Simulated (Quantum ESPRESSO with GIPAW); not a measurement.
# Strain and the 17O shielding in CaO (Lime)

GIPAW runs (PBEsol, plane-wave PAW from pslibrary 1.0.0 recipes, cutoffs 55 and 330 Ry, one 7×7×7 mesh for all shielding runs; Quantum ESPRESSO with GIPAW, a patched development version; no spin-orbit coupling, no macroscopic shape term) on CaO (Lime), space group Fm-3m before straining. The cell below is strained along the z axis of the cell given, with the other two held, and the atoms were let relax in pw.x at each strain but kept their fractional coordinates.

```
Ca O
1.0
     0.00000    2.40650    2.40650
     2.40650    0.00000    2.40650
     2.40650    2.40650    0.00000
Ca O
1 1
Direct
  0.00000 0.00000 0.00000
  0.50000 0.50000 0.50000
```

The cell is an entry of the Crystallography Open Database.

The bonds are those of O (atom 2; bound to Ca6). One row is withheld.

| strain (%) | mean bond (Å) | σ_iso Ca (ppm) | σ_iso O (ppm) | span O (ppm) |
| --- | --- | --- | --- | --- |
| -2 | 2.3905 | 946.22 | -168.03 | 17.5 |
| -1.5 | 2.3945 | ? | ? | ? |
| -1 | 2.3985 | 949.93 | -166.24 | 8.5 |
| 0 | 2.4065 | 953.35 | -164.49 | 0.0 |
| +0.5 | 2.4105 | 955.02 | -163.65 | 4.1 |
| +1 | 2.4145 | 956.61 | -162.84 | 8.1 |
| +2 | 2.4225 | 959.66 | -161.25 | 15.9 |

**Task.** Fit σ_iso of O against strain, judge whether a straight line is enough, and predict the withheld row at -1.5 %.

1. With n = 6: Σx = 0.500, Σy = -986.50, Σx² = 10.2500, Σxy = -64.865.

2. Slope b = (nΣxy − ΣxΣy)/(nΣx² − (Σx)²) = 1.70 ppm per %, intercept a = (Σy − bΣx)/n = -164.56 ppm.

3. Residuals (run less line), in the order of the table: -0.07, +0.02, +0.07, +0.06, +0.02, -0.09 ppm. They bend in one sense; the largest is 1.3 % of the range of σ, so a line serves for most purposes and a parabola takes up the rest: σ = -164.50 + 1.696 x − 0.037 x², with residuals of 0.01 ppm or less.

4. At -1.5 % (inside the fitted range) the line gives -167.11 ppm and the parabola -167.12 ppm.

5. The run gives:

| strain (%) | mean bond (Å) | σ_iso Ca (ppm) | σ_iso O (ppm) | span O (ppm) |
| --- | --- | --- | --- | --- |
| -1.5 | 2.3945 | 948.10 | -167.11 | 13.0 |

Prediction less run: the line misses by +0.00 ppm, the parabola by -0.01 ppm. By the parabola, a strain of +1 % changes σ of O by +1.66 ppm and one of −1 % by -1.73 ppm; the mean slope is +1.70 ppm per %, or 2.1 ppm for 0.01 Å of mean bond length. The shift moves the opposite way, scaled by the slope of a reference line. Over the table σ of Ca goes from 946.22 to 959.66 ppm. Zero strain is the database's lattice, not this functional's rest cell, and neither cutoff nor mesh was tested for the slopes. The omitted shape term, common to all sites, changes with strain too. This build of gipaw.x prints that it is not audited and that its numbers are no references by themselves. 17O is quadrupolar, so a real line also moves with the field gradient, which is not computed here. pw.x warned of eigenvalues not converged in some cycles of these runs, which then met the threshold.

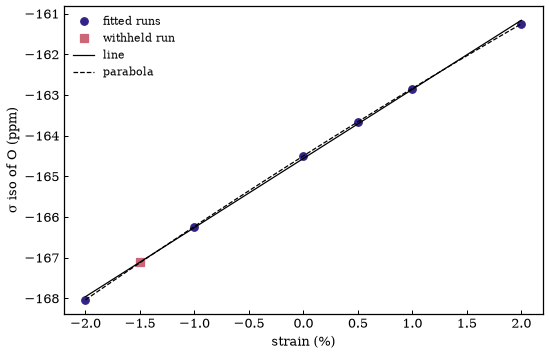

σ_iso of O against strain.

Wall times in the study that this comes from, which may hold more runs than are used here (PBEsol, CaO, 2 atoms, k-mesh 7×7×7, cutoff 55 Ry), all on 4 MPI ranks of Arm Neoverse V1, shared host:

| program | run | runs | wall time |
| --- | --- | --- | --- |
| Quantum ESPRESSO's pw.x | SCF | 7 | 13 to 23 s each |
| Quantum ESPRESSO's gipaw.x | NMR shieldings | 7 | 27 to 53 s each |

Each time is that of one step. Some steps read the files of earlier runs, which need not all be listed here.

[Banner, clock, file and message-heading lines were taken out of the pw.x and gipaw.x logs.]

[Logs are printed without paths, hosts, clocks, repeated set-up lines and the standing remarks that a program may print on its own settings, such as how far it seeks lower states.]

[Hosts, paths, dates, database ids (printed as entryN), source tags and the programs' standing remarks are cut or masked in the printed files.]

[This study's Quantum ESPRESSO runs used a patched development version (8.0dev).]
